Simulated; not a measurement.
**C3H9FSi: Born-Oppenheimer dynamics**

What does C3H9FSi do in its first 40 fs with a Nosé-Hoover thermostat, with the temperature set to 500 K?

Program: an electronic-structure code, Gaussian basis. Level of theory: BLYP/6-31G*. These are calculated values, not measurements.

**1. The relaxed structure**

An earlier PBE0-D4 in a triple-zeta def2 set relaxation fixed the geometry.

SMILES `CC(F)C[SiH3]`, 14 atoms, charge 0, spin multiplicity 1.

Atoms are counted from 1 here; the program's logs count them from 0.

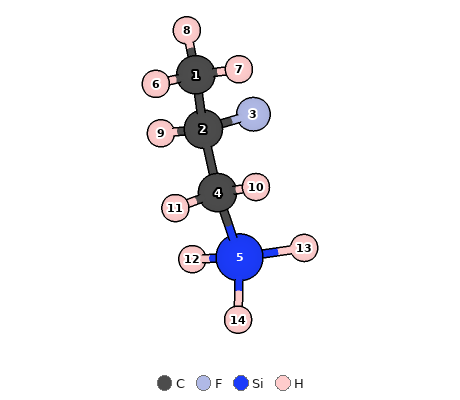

The structure; carbon dark grey, fluorine light blue, silicon blue, hydrogen pink; atoms are numbered from 1 in the order of the file.

As a file:

```xyz
14

C    -1.7527    0.8140    0.7582
C    -0.3536    0.7125    0.2058
F     0.5383    1.0889    1.2151
C     0.0242   -0.6714   -0.2782
Si    1.8486   -0.8559   -0.7138
H    -2.4821    0.5639   -0.0154
H    -1.8808    0.1203    1.5922
H    -1.9551    1.8270    1.1104
H    -0.2131    1.4392   -0.6034
H    -0.2402   -1.4156    0.4813
H    -0.5665   -0.9079   -1.1695
H     2.2696    0.2671   -1.5953
H     2.7096   -0.8777    0.4941
H     2.0410   -2.1335   -1.4527
```

**2. The run**

Contents of in.yaml:

```yaml
crystal:
  periodic: [false, false, false]
  atoms:
    - {symbol: C, position_ang: [-1.752711, 0.814021, 0.758206]}
    - {symbol: C, position_ang: [-0.353635, 0.712517, 0.205788]}
    - {symbol: F, position_ang: [0.538280, 1.088902, 1.215051]}
    - {symbol: C, position_ang: [0.024213, -0.671364, -0.278215]}
    - {symbol: Si, position_ang: [1.848628, -0.855854, -0.713813]}
    - {symbol: H, position_ang: [-2.482145, 0.563852, -0.015386]}
    - {symbol: H, position_ang: [-1.880836, 0.120269, 1.592247]}
    - {symbol: H, position_ang: [-1.955143, 1.826995, 1.110433]}
    - {symbol: H, position_ang: [-0.213118, 1.439170, -0.603401]}
    - {symbol: H, position_ang: [-0.240237, -1.415606, 0.481264]}
    - {symbol: H, position_ang: [-0.566459, -0.907856, -1.169548]}
    - {symbol: H, position_ang: [2.269594, 0.267121, -1.595286]}
    - {symbol: H, position_ang: [2.709593, -0.877728, 0.494147]}
    - {symbol: H, position_ang: [2.040974, -2.133539, -1.452689]}
basis:
  gaussian: {orbitals: "6-31G*"}
hamiltonian: {xc: {name: BLYP}}
md: {timestep: 2 fs, n_steps: 20, ensemble: nvt_nose_hoover, temperature: 500, initial_velocities: maxwell_boltzmann, seed: 943}
```

Launch:

```sh
$ dft run in.yaml --threads 4 --pin off --events-out ev --progress --plain --max-ram 10444MiB
```

What it wrote:

```text
Functional definition: BLYP
  name "BLYP"
  cite "Becke, Phys. Rev. A 38, 3098 (1988) doi:10.1103/PhysRevA.38.3098"
  cite "Lee, Yang & Parr, Phys. Rev. B 37, 785 (1988) doi:10.1103/PhysRevB.37.785"
  parameter beta = 0.0042
  parameter a = 0.04918
  parameter b = 0.132
  parameter c = 0.2533
  parameter d = 0.349
  exchange = b88_x(beta = beta)
  correlation = lyp_c(a = a, b = b, c = c, d = d)
1235 factors; their error is unknown
mean field evaluation 1: about -13839.6329 eV, gradient 6.3e1 eV
mean field evaluation 2: about -13828.5960 eV, gradient 8.7e1 eV
mean field evaluation 4: about -13849.0036 eV, gradient 6.1e0 eV
mean field evaluation 8: about -13848.9608 eV, gradient 3.8e-1 eV
mean field evaluation 16: about -13848.9611 eV, gradient 2.9e-5 eV
mean field -13848.96110509 eV, -508.9399334491 hartree, gradient 2.9e-5 eV, S^2 0.000000; 0 other end points of the search recorded, 0 dependent functions left out
the calculation of the forces begins
reference -13848.96143210 eV, -508.9399454664 hartree; 25, 25 occupied and 72, 72 virtual orbitals, 1235 factors
md step     0: t =     0.00 fs  T =   500.0 K  F+E_penalty+E_count = -13848.96110509 eV  E_kin = 0.775560 eV  conserved = -13848.18554510 eV  (27 SCF iters)
these checks for a lower state are left out or cut short: starts, cluster_reference, orbital_swaps, neighbouring_geometries, increment
1235 factors; their error is unknown
mean field -13848.79857812 eV, -508.9339606930 hartree, gradient 1.2e-5 eV, S^2 0.000000; 0 other end points of the search recorded, 0 dependent functions left out
the calculation of the forces begins
reference -13848.79890703 eV, -508.9339727805 hartree; 25, 25 occupied and 72, 72 virtual orbitals, 1235 factors
md step     1: t =     2.00 fs  T =   418.4 K  F+E_penalty+E_count = -13848.79857812 eV  E_kin = 0.649042 eV  conserved = -13848.14954676 eV  (29 SCF iters)
these checks for a lower state are left out or cut short: starts, cluster_reference, orbital_swaps, neighbouring_geometries, increment
1235 factors; their error is unknown
mean field -13848.66182857 eV, -508.9289352397 hartree, gradient 1.2e-5 eV, S^2 0.000000; 0 other end points of the search recorded, 0 dependent functions left out
the calculation of the forces begins
reference -13848.66215826 eV, -508.9289473556 hartree; 25, 25 occupied and 72, 72 virtual orbitals, 1235 factors
md step     2: t =     4.00 fs  T =   329.0 K  F+E_penalty+E_count = -13848.66182857 eV  E_kin = 0.510290 eV  conserved = -13848.15163192 eV  (30 SCF iters)
[... from here on, the SCF cycles and remarks between the steps are left out ...]
md step     3: t =     6.00 fs  T =   282.8 K  F+E_penalty+E_count = -13848.59323667 eV  E_kin = 0.438620 eV  conserved = -13848.15490278 eV  (30 SCF iters)
md step     4: t =     8.00 fs  T =   253.1 K  F+E_penalty+E_count = -13848.54219197 eV  E_kin = 0.392655 eV  conserved = -13848.15013674 eV  (30 SCF iters)
md step     5: t =    10.00 fs  T =   238.2 K  F+E_penalty+E_count = -13848.53530732 eV  E_kin = 0.369484 eV  conserved = -13848.16686074 eV  (30 SCF iters)
md step     6: t =    12.00 fs  T =   205.7 K  F+E_penalty+E_count = -13848.45213402 eV  E_kin = 0.319024 eV  conserved = -13848.13468777 eV  (30 SCF iters)
md step     7: t =    14.00 fs  T =   289.5 K  F+E_penalty+E_count = -13848.61318198 eV  E_kin = 0.449080 eV  conserved = -13848.16646593 eV  (30 SCF iters)
md step     8: t =    16.00 fs  T =   329.9 K  F+E_penalty+E_count = -13848.67657078 eV  E_kin = 0.511667 eV  conserved = -13848.16841376 eV  (30 SCF iters)
md step     9: t =    18.00 fs  T =   274.2 K  F+E_penalty+E_count = -13848.56397695 eV  E_kin = 0.425274 eV  conserved = -13848.14346446 eV  (31 SCF iters)
md step    10: t =    20.00 fs  T =   281.0 K  F+E_penalty+E_count = -13848.59041742 eV  E_kin = 0.435855 eV  conserved = -13848.16063303 eV  (30 SCF iters)
md step    11: t =    22.00 fs  T =   273.5 K  F+E_penalty+E_count = -13848.57281113 eV  E_kin = 0.424225 eV  conserved = -13848.15612015 eV  (30 SCF iters)
md step    12: t =    24.00 fs  T =   239.3 K  F+E_penalty+E_count = -13848.52281255 eV  E_kin = 0.371251 eV  conserved = -13848.16059929 eV  (30 SCF iters)
md step    13: t =    26.00 fs  T =   185.7 K  F+E_penalty+E_count = -13848.42987599 eV  E_kin = 0.288021 eV  conserved = -13848.15228030 eV  (30 SCF iters)
md step    14: t =    28.00 fs  T =   180.9 K  F+E_penalty+E_count = -13848.41072733 eV  E_kin = 0.280628 eV  conserved = -13848.14187116 eV  (30 SCF iters)
md step    15: t =    30.00 fs  T =   282.7 K  F+E_penalty+E_count = -13848.59194769 eV  E_kin = 0.438491 eV  conserved = -13848.16712602 eV  (31 SCF iters)
md step    16: t =    32.00 fs  T =   316.3 K  F+E_penalty+E_count = -13848.63363588 eV  E_kin = 0.490626 eV  conserved = -13848.15930173 eV  (30 SCF iters)
md step    17: t =    34.00 fs  T =   316.7 K  F+E_penalty+E_count = -13848.62019624 eV  E_kin = 0.491282 eV  conserved = -13848.14813806 eV  (30 SCF iters)
md step    18: t =    36.00 fs  T =   359.0 K  F+E_penalty+E_count = -13848.69625434 eV  E_kin = 0.556775 eV  conserved = -13848.16200069 eV  (48 SCF iters)
md step    19: t =    38.00 fs  T =   353.9 K  F+E_penalty+E_count = -13848.67985482 eV  E_kin = 0.548916 eV  conserved = -13848.15708656 eV  (30 SCF iters)
these checks for a lower state are left out or cut short: starts, cluster_reference, orbital_swaps, neighbouring_geometries, increment
1235 factors; their error is unknown
mean field -13848.62161696 eV, -508.9274574904 hartree, gradient 1.3e-5 eV, S^2 0.000000; 0 other end points of the search recorded, 0 dependent functions left out
the calculation of the forces begins
reference -13848.62194145 eV, -508.9274694151 hartree; 25, 25 occupied and 72, 72 virtual orbitals, 1235 factors
1235 factors; their error is unknown
mean field evaluation 192: about -13848.6483 eV, gradient 6.6e0 eV
mean field -13848.62161696 eV, -508.9274574904 hartree, gradient 1.2e-5 eV, S^2 0.000000; 1 other end points of the search recorded, 0 dependent functions left out
the calculation of the forces begins
reference -13848.62194145 eV, -508.9274694151 hartree; 25, 25 occupied and 72, 72 virtual orbitals, 1235 factors
md step    20: t =    40.00 fs  T =   318.8 K  F+E_penalty+E_count = -13848.62161696 eV  E_kin = 0.494518 eV  conserved = -13848.15681093 eV  (47 SCF iters)
Total energy: -13848.62194145 eV, -508.9274694151 hartree
Atom 0 at    -1.812262     0.860277     0.607961 Å, force     0.762292     1.120024     0.267455 eV/Å
Atom 1 at    -0.272657     0.713766     0.280378 Å, force    -1.513466     0.623703    -0.638728 eV/Å
Atom 2 at     0.470073     1.135744     1.363611 Å, force     0.624813     0.330329     0.959721 eV/Å
Atom 3 at     0.075278    -0.702966    -0.089130 Å, force     0.138244    -1.331748    -0.345881 eV/Å
Atom 4 at     1.873176    -0.900682    -0.839229 Å, force    -1.001636     1.685289    -0.150294 eV/Å
Atom 5 at    -2.431502     0.709888    -0.262625 Å, force    -0.208858     0.127803    -0.936978 eV/Å
Atom 6 at    -2.182961     0.116350     1.295369 Å, force     0.163398    -0.597516     0.830878 eV/Å
Atom 7 at    -2.054174     1.869547     1.037027 Å, force     0.280513    -0.499793    -0.287850 eV/Å
Atom 8 at    -0.007512     1.385091    -0.576541 Å, force    -0.268820    -0.098321     0.277795 eV/Å
Atom 9 at    -0.042226    -1.385638     0.797636 Å, force    -0.149886     0.381581    -0.491318 eV/Å
Atom 10 at    -0.712685    -0.961517    -0.852271 Å, force     0.694668    -0.369185     0.304799 eV/Å
Atom 11 at     1.825756     0.219182    -1.948730 Å, force     0.491703    -0.657182     0.833796 eV/Å
Atom 12 at     2.914973    -0.749218     0.241123 Å, force    -0.076035     0.137804    -0.311776 eV/Å
Atom 13 at     2.110339    -2.144364    -1.546452 Å, force     0.063070    -0.852788    -0.311619 eV/Å
Dipole moment:    -0.257251    -0.153037    -0.130299 e Å
```

Wall time 25 s (4 threads of Intel Xeon at 2.80GHz, shared host).

**3. Frames and traces**

Step by step, with energies from the first frame:

| time (fs) | T (K) | potential (meV) | conserved (meV) | Si5–H14 (Å) |
| --- | --- | --- | --- | --- |
| 0.0 | 500 | 0.0 | 0.00 | 1.488 |
| 2.0 | 418 | 162.5 | 36.00 | 1.576 |
| 4.0 | 329 | 299.3 | 33.91 | 1.621 |
| 6.0 | 283 | 367.9 | 30.64 | 1.604 |
| 8.0 | 253 | 418.9 | 35.41 | 1.531 |
| 10.0 | 238 | 425.8 | 18.68 | 1.440 |
| 12.0 | 206 | 509.0 | 50.86 | 1.395 |
| 14.0 | 290 | 347.9 | 19.08 | 1.440 |
| 16.0 | 330 | 284.5 | 17.13 | 1.532 |
| 18.0 | 274 | 397.1 | 42.08 | 1.605 |
| 20.0 | 281 | 370.7 | 24.91 | 1.623 |
| 22.0 | 273 | 388.3 | 29.43 | 1.579 |
| 24.0 | 239 | 438.3 | 24.95 | 1.490 |
| 26.0 | 186 | 531.2 | 33.27 | 1.409 |
| 28.0 | 181 | 550.4 | 43.67 | 1.402 |
| 30.0 | 283 | 369.2 | 18.42 | 1.477 |
| 32.0 | 316 | 327.5 | 26.24 | 1.567 |
| 34.0 | 317 | 340.9 | 37.41 | 1.619 |
| 36.0 | 359 | 264.9 | 23.54 | 1.609 |
| 38.0 | 354 | 281.2 | 28.46 | 1.542 |
| 40.0 | 319 | 339.5 | 28.73 | 1.450 |

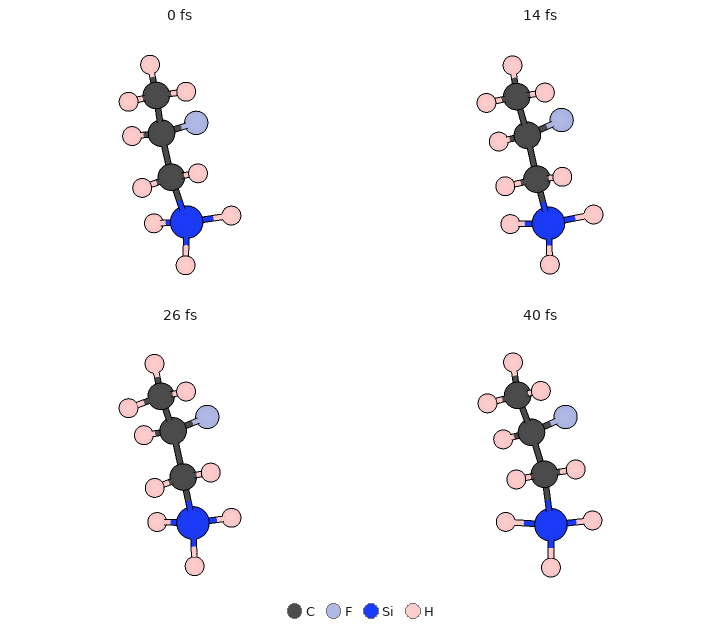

Four frames; sticks are those of the first frame.

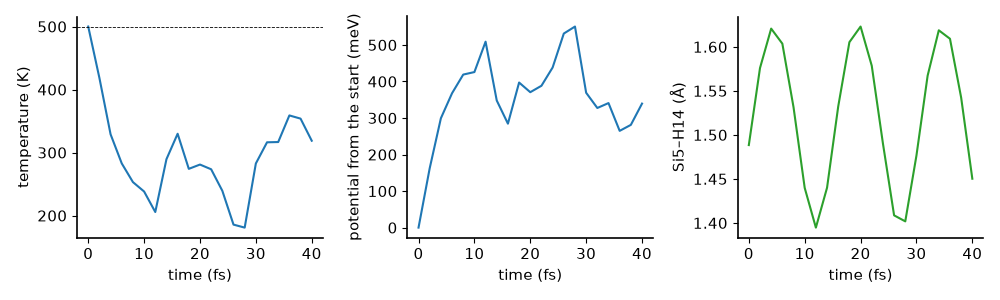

Temperature (the set value dashed), potential energy and the bond that swings most.

Positions (Å) and forces (eV/Å) at 40.0 fs:

```xyz
14

C    -1.812    0.860    0.608    0.762    1.120    0.267
C    -0.273    0.714    0.280   -1.513    0.624   -0.639
F     0.470    1.136    1.364    0.625    0.330    0.960
C     0.075   -0.703   -0.089    0.138   -1.332   -0.346
Si    1.873   -0.901   -0.839   -1.002    1.685   -0.150
H    -2.432    0.710   -0.263   -0.209    0.128   -0.937
H    -2.183    0.116    1.295    0.163   -0.598    0.831
H    -2.054    1.870    1.037    0.281   -0.500   -0.288
H    -0.008    1.385   -0.577   -0.269   -0.098    0.278
H    -0.042   -1.386    0.798   -0.150    0.382   -0.491
H    -0.713   -0.962   -0.852    0.695   -0.369    0.305
H     1.826    0.219   -1.949    0.492   -0.657    0.834
H     2.915   -0.749    0.241   -0.076    0.138   -0.312
H     2.110   -2.144   -1.546    0.063   -0.853   -0.312
```

**4. Results**

```
                              quantity                          value
                                length             20 steps of 2.0 fs
     temperature, first and last frame                     500, 319 K
              temperature, second half  mean 283 K, from 181 to 359 K
                swing of the potential                        550 meV
largest change of the conserved energy                      50.86 meV
                      range of Si5–H14               1.395 to 1.623 Å
```

From 500 K at the start the temperature swings between 181 and 500 K: with 14 atoms it has no steady value yet; energy flows between kinetic and potential parts, and any thermostat adds or takes heat. The conserved energy moves by 50.86 meV, 9.2 % of the potential's swing: the step is long for the fastest motion. Si5–H14 swings most, by 0.23 Å; no bond breaks. A run of 40 fs gives no averages.
